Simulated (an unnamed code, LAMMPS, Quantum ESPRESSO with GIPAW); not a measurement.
# NMR parameters of a model of borosilicate glass, Si6B8CaO25, part 2 of 2

LAMMPS, the unnamed code and Quantum ESPRESSO with GIPAW; PBE.

So far. Step 3 (Field gradients): The largest coupling is 7.6 MHz, on O19 (bridging B-O-B).

## Step 6: Sites, surroundings and shifts

A spectrum shows classes of sites and no single atoms, so each atom is labelled by its neighbours.

Shifts follow from reference lines fitted to measured solids with this functional and these files. 29Si: δ = (307.6 − σ) / 1.246, zero at TMS, fitted to 11 measured sites in Al2Si2O5(OH)4, Al2SiO5, BaSiO3, Li2Si2O5, LiAlSi2O6, Mg3Si4O10(OH)2, Na2Si2O5, SiO2 and SrLi2SiO4 and others, with a scatter of 1.4 ppm (standard error over the points kept); 11B: δ = (94.1 − σ) / 0.982, zero at BF3·OEt2, fitted to 4 measured sites in BN, Ca(BH4)2, CaB2Si2O8 and Na2Al2B2O7, with a scatter of 0.19 ppm (standard error over the points kept). Those crystals were relaxed in atoms and cell by the unnamed code on the PAW set used for this model (soft_1). The σ that goes into the lines is σ_iso plus the shape term of a spherical sample, 7.4 ppm here. No line is used for 43Ca: fewer than four measured compounds were at hand. The silicon line rests on four-coordinate oxides alone. NaBH4 (an ordered model of a disordered phase, 8 ppm off the line) was left out of the boron fit. Of the shifts, some of 29Si (fitted from -108.5 to -68 ppm) lie beyond the fitted range, where the error can exceed the scatter.

The shieldings hold no macroscopic shape term. Neighbours count within bond cut-offs, each next neighbour once, also across a shared edge; Qn counts bridges to any network cation, and angles are those at anions between two network cations; modifiers count anions within a fixed reach (Li 2.6, Na and Ca 3.0, Sr 3.2, Ba 3.4, K 3.45 Å to O), and bonds to H stay out of an anion's mean; (×n) marks like atoms. Qn is a tetrahedron with n bridging anions; a number in brackets is a coordination number. C_Q is for 11B, 17O and 43Ca.

```csv
atom,surroundings,further,mean bond (Å),bridge angle (°),σ_iso (ppm),span (ppm),δ_iso (ppm),C_Q (MHz),η_Q
Si1,Q4,"next 2 B, 2 Si",1.630,145,433.8,41.1,-107.3,-,-
Si2,Q3,"next 2 B, 1 Si",1.636,146,433.9,142.5,-107.3,-,-
Si3,Q4,"next 2 B, 2 Si",1.627,142,433.7,31.5,-107.2,-,-
Si4,Q4,"next 3 B, 1 Si",1.627,157,448.6,17.2,-119.1,-,-
Si5,Q4,"next 3 B, 1 Si",1.632,140,427.0,31.5,-101.8,-,-
Si6,Q4,"next 3 B, 1 Si",1.636,139,427.4,43.9,-102.1,-,-
B7,B[3],"next 1 B, 2 Si",1.370,137,76.1,13.7,10.8,2.25,0.13
B8,B[3],"next 1 B, 2 Si",1.379,136,74.0,15.8,12.9,2.53,0.20
B9,B[3],"next 2 B, 1 Si",1.373,148,78.4,12.3,8.4,2.31,0.15
B10,B[3],"next 1 B, 2 Si",1.374,144,77.2,13.2,9.6,2.41,0.06
B11,B[3],next 3 Si,1.376,142,76.9,15.9,9.9,2.34,0.17
B12,B[3],"next 1 B, 1 Si",1.382,135,75.6,60.8,11.3,2.30,0.68
B13,B[3],"next 1 B, 2 Si",1.372,140,76.0,21.6,10.8,2.44,0.27
B14,B[3],"next 1 B, 2 Si",1.376,147,78.7,8.9,8.1,2.22,0.09
Ca15,Ca[5],-,2.488,-,1108,184,-,-6.16,0.84
O16,bridging B-O-B,near 1 Ca,1.409,116,146.5,-,-,-5.57,0.81
O17,bridging Si-O-Si,-,1.629,142,206.6,-,-,-6.10,0.26
O18,non-bridging B-O,near 1 Ca,1.316,-,69.9,-,-,4.56,0.28
O19,bridging B-O-B,-,1.365,160,159.2,-,-,-7.63,0.80
O20,bridging Si-O-Si,-,1.646,131,203.7,-,-,-5.88,0.34
O21,bridging B-O-Si,near 1 Ca,1.531,135,175.6,-,-,-6.06,0.30
O22,bridging B-O-Si,-,1.519,130,171.2,-,-,-6.09,0.74
O23,bridging B-O-Si,-,1.504,153,177.6,-,-,-6.85,0.71
O24,bridging B-O-Si,-,1.507,134,177.8,-,-,-6.37,0.19
O25,bridging B-O-Si,-,1.504,143,167.8,-,-,-6.68,0.40
O26,bridging Si-O-Si,-,1.630,143,205.0,-,-,-6.08,0.22
O27,bridging B-O-Si,-,1.492,164,175.0,-,-,-7.02,0.50
O28,bridging Si-O-Si,-,1.622,163,219.9,-,-,-6.72,0.15
O29,bridging B-O-Si,-,1.500,139,178.2,-,-,-6.47,0.70
O30,bridging B-O-Si,-,1.497,153,167.4,-,-,-6.23,0.46
O31,bridging B-O-Si,-,1.503,145,190.0,-,-,-6.55,0.35
O32,bridging B-O-B,-,1.376,139,153.5,-,-,-6.96,0.38
O33,bridging B-O-Si,-,1.499,152,184.6,-,-,-6.99,0.36
O34,bridging B-O-Si,near 1 Ca,1.508,144,174.4,-,-,-6.59,0.55
O35,non-bridging Si-O,near 1 Ca,1.571,-,122.5,-,-,-3.48,0.17
O36,bridging B-O-Si,-,1.499,139,182.2,-,-,-6.47,0.45
O37,bridging B-O-Si,-,1.510,142,189.5,-,-,-6.28,0.44
O38,bridging B-O-B,-,1.394,126,133.0,-,-,-6.05,0.44
O39,bridging B-O-Si,-,1.505,129,161.0,-,-,-5.99,0.34
O40,bridging B-O-Si,-,1.487,165,185.6,-,-,-7.44,0.42
```

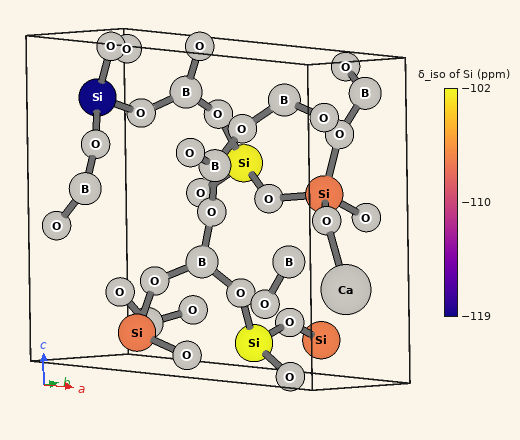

The Si atoms coloured by δ_iso. Bonds to atoms that aren't drawn are left out.

Gathered by surroundings (P_Q = |C_Q| (1 + η²/3)^½):

```csv
nucleus,surroundings,atoms,scale,mean (ppm),range (ppm),mean P_Q (MHz)
29Si,Q3,1,δ_iso,-107.3,-,-
29Si,Q4,5,δ_iso,-107.5,-119.1 to -101.8,-
11B,B[3],8,δ_iso,10.2,8.1 to 12.9,2.38
17O,non-bridging B-O,1,σ_iso,69.9,-,4.62
17O,non-bridging Si-O,1,σ_iso,122.5,-,3.49
17O,bridging B-O-B,4,σ_iso,148.1,133.0 to 159.2,6.98
17O,bridging B-O-Si,15,σ_iso,177.2,161.0 to 190.0,6.79
17O,bridging Si-O-Si,4,σ_iso,208.8,203.7 to 219.9,6.26
43Ca,Ca[5],1,σ_iso,1108,-,6.84
```

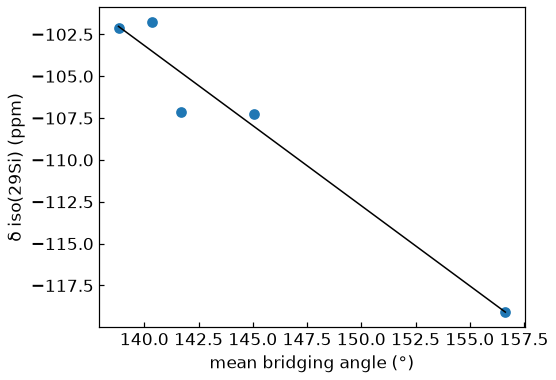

δ_iso of the Q4 sites against their mean bridging angle, with a straight-line fit.

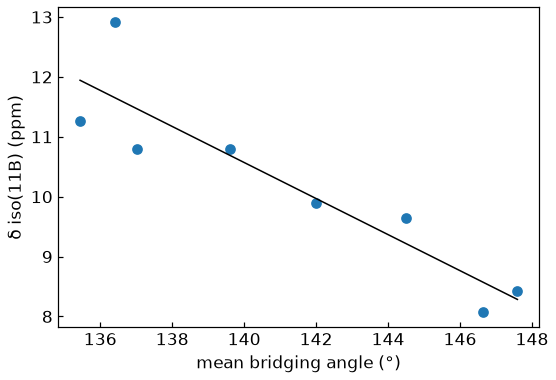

δ_iso of the B[3] sites against their mean bridging angle, with a straight-line fit.

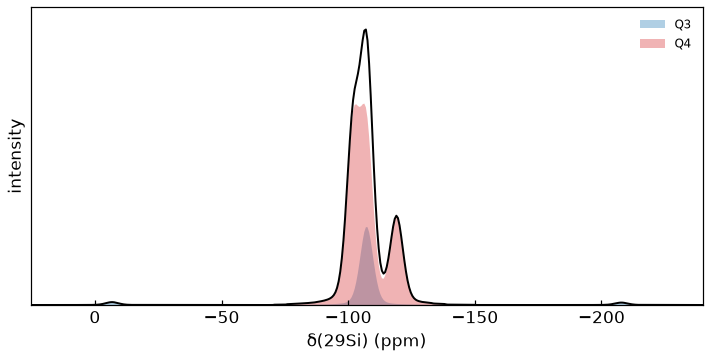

Simulated spectrum: 29Si MAS at 20 kHz, 23.5 T (198.9 MHz), lines broadened by 6 ppm; rigid lattice, with dipolar and J couplings left out. Well-separated maxima, weaker and overlapping ones left out (ppm: height): -107.0: 1.00, -119.0: 0.32. Spinning sidebands lie 101 ppm apart.

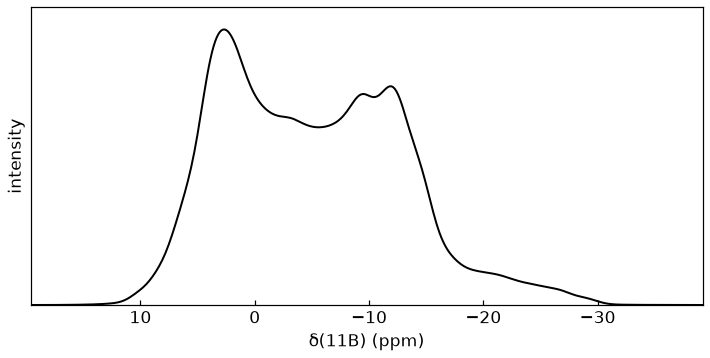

Simulated spectrum: 11B fast MAS, 7.05 T (96.3 MHz), central transition to second order, lines broadened by 1.8 ppm; rigid lattice, with dipolar and J couplings and satellite transitions left out. Well-separated maxima, weaker and overlapping ones left out (ppm: height): 2.6: 1.00, -11.8: 0.79.

## Step 7: A bad input

Contents of scf.in:

```
&control
  calculation = 'scf'
  prefix = 'x'
  outdir = './tmp/'
  pseudo_dir = './'
/
&system
  ibrav = 0
  nat = 40
  ntyp = 4
  ecutwfc = 20
  ecutrho = 240
  nbnd = 104
  nosym = .true.
/
&electrons
  conv_thr = 1.0d-09
  mixing_beta = 0.7
  electron_maxstep = 100
/
ATOMIC_SPECIES
  Si 28.085 Si.pbe-n-kjpaw_psl.1.0.0-gipaw.UPF
  B 10.810 B.pbe-n-kjpaw_psl.1.0.0-gipaw.UPF
  Ca 40.078 Ca.pbe-spn-kjpaw_psl.1.0.0-gipaw.UPF
  O 15.999 O.pbe-n-kjpaw_psl.1.0.0-gipaw.UPF
CELL_PARAMETERS angstrom
  7.92029927 0.14469365 -0.45498954
  0.14469365 7.32304541 0.06455351
  -0.45498954 0.06455351 8.64446228
ATOMIC_POSITIONS crystal
  Si 0.32800265 0.14882894 0.11361311
  Si 0.78809964 0.76037143 0.56644249
[... 32 atom lines left out ...]
  O 0.85816514 0.58023240 0.49583635
  O 0.41166353 0.59098110 0.99117903
  O 0.80457728 0.09204070 0.24506188
  O 0.06747837 0.83983752 0.94775328
  O 0.27243408 -0.01885724 0.52035783
  O 0.92612218 0.37472408 0.82320801
K_POINTS crystal
  1
  0.25 0.25 0.25 1
```

Contents of nmr.in:

```
&inputgipaw
  job = 'nmr'
  prefix = 'x'
  tmp_dir = './tmp/'
  restart_mode = 'from_scratch'
  verbosity = 'low'
  q_gipaw = 0.01
  spline_ps = .true.
  conv_threshold = 1.0d-12
  use_nmr_macroscopic_shape = .false.
  pawproj(1) = .true.
  pawproj(2) = .true.
  pawproj(3) = .true.
  pawproj(4) = .true.
/
```

The run is started by

```sh
mpirun -np 4 gipaw.x -in nmr.in > nmr.out
```

The run ends without an error, but the fault (a cutoff far too low) moves σ_iso of O18 by +236.9 ppm. Its numbers are not to be used.

## Step 8: Beside measured glasses

The compositions differ from the model's, so these are comparisons of like units and no test of the model as a whole.

```csv
nucleus,unit,quantity,"model, mean",atoms,measured,in,source
11B,B[3],δ_iso,10.2 ppm,8,17.4 ppm,0.124Na2O–0.124CaO–0.501B2O3–0.251SiO2,“Improved Magnetization Transfers among Quadrupolar Nuclei in Two-Dimensional Homonuclear Correlation NMR Experiments Applied to Inorganic Network Structures” (2020; pmc:7024165)
11B,B[3],P_Q,2.38 MHz,8,2.66 MHz,0.124Na2O–0.124CaO–0.501B2O3–0.251SiO2,“Improved Magnetization Transfers among Quadrupolar Nuclei in Two-Dimensional Homonuclear Correlation NMR Experiments Applied to Inorganic Network Structures” (2020; pmc:7024165)
```

## Step 9: What came out

```json
{
 "non-bridging anions per network cation": "0.14",
 "share of four-coordinate boron": "0 of 8",
 "29Si in Q3": "1 atom, mean δ_iso -107.3 ppm",
 "29Si in Q4": "5 atoms, mean δ_iso -107.5 ppm",
 "11B, B with 3 neighbours": "8 atoms, mean δ_iso 10.2 ppm, mean P_Q 2.38 MHz",
 "17O, non-bridging B-O": "1 atom, mean σ_iso 69.9 ppm, mean P_Q 4.62 MHz",
 "17O, non-bridging Si-O": "1 atom, mean σ_iso 122.5 ppm, mean P_Q 3.49 MHz",
 "17O, bridging B-O-B": "4 atoms, mean σ_iso 148.1 ppm, mean P_Q 6.98 MHz",
 "17O, bridging B-O-Si": "15 atoms, mean σ_iso 177.2 ppm, mean P_Q 6.79 MHz",
 "17O, bridging Si-O-Si": "4 atoms, mean σ_iso 208.8 ppm, mean P_Q 6.26 MHz",
 "43Ca, Ca with 5 neighbours": "1 atom, mean σ_iso 1108 ppm, mean P_Q 6.84 MHz"
}
```

What this shows: The 40 atoms fall into 9 classes of surroundings; 29Si covers δ_iso -119.1 to -101.8 ppm over Q3 and Q4. The mean 29Si shift doesn't fall clearly at every step from Q3 to Q4 here (-0.2 ppm per bridge), as the usual order would have it; the next neighbours differ from site to site, which moves the shift too. Non-bridging oxygens have smaller couplings than bridging ones (mean P_Q 4.1 against 6.7 MHz), as their bonds to the modifiers are more ionic. Over the 5 sites of class Q4, δ_iso falls with the mean bridging angle, by 0.96 ppm for each degree (correlation -0.98; few points, so a rough guide). Over the 8 sites of class B[3], δ_iso falls with the mean bridging angle, by 0.30 ppm for each degree (correlation -0.91; few points, so a rough guide). The cell shrank by 8.3 % in volume. The model's mean 11B shift in B[3] lies 7.2 ppm from the measured value. The shares of structural units belong to this one small cell, cooled at 10 K/ps, and are not those of a real glass; strain and the lack of motion tend to raise C_Q of tetrahedral and modifier sites. In tests on four oxide crystals this set-up gave field gradients 4 to 9 % above those of a second PAW code at oxygen, and 6 % below at Al in corundum. Semilocal functionals place the empty d states of Ca too low, which deshields neighbouring O and F too much. The response used a single k-point, (¼, ¼, ¼). In tests on three oxide cells of about 25 atoms that left errors of 1 to 3.5 ppm on Si and Al, under 1 ppm on B, Li and H and 5 to 12 ppm on O (r.m.s., against a shifted 2×2×2 mesh); other nuclei were not tested. Spans missed by up to 10 ppm on Si and Al and by tens of ppm on O, so none are given for anions.

[Logs are printed without paths, hosts, clocks, repeated set-up lines and the standing remarks that a program may print on its own settings, such as how far it seeks lower states.]

[Hosts, paths, dates, database ids (printed as entryN), source tags and the programs' standing remarks are cut or masked in the printed files.]

[Where a shifted k mesh is named, it is that of the shielding runs; field gradients and relaxations by the unnamed code can have run on the unshifted mesh.]

[This study's Quantum ESPRESSO runs used a patched development version (8.0dev).]
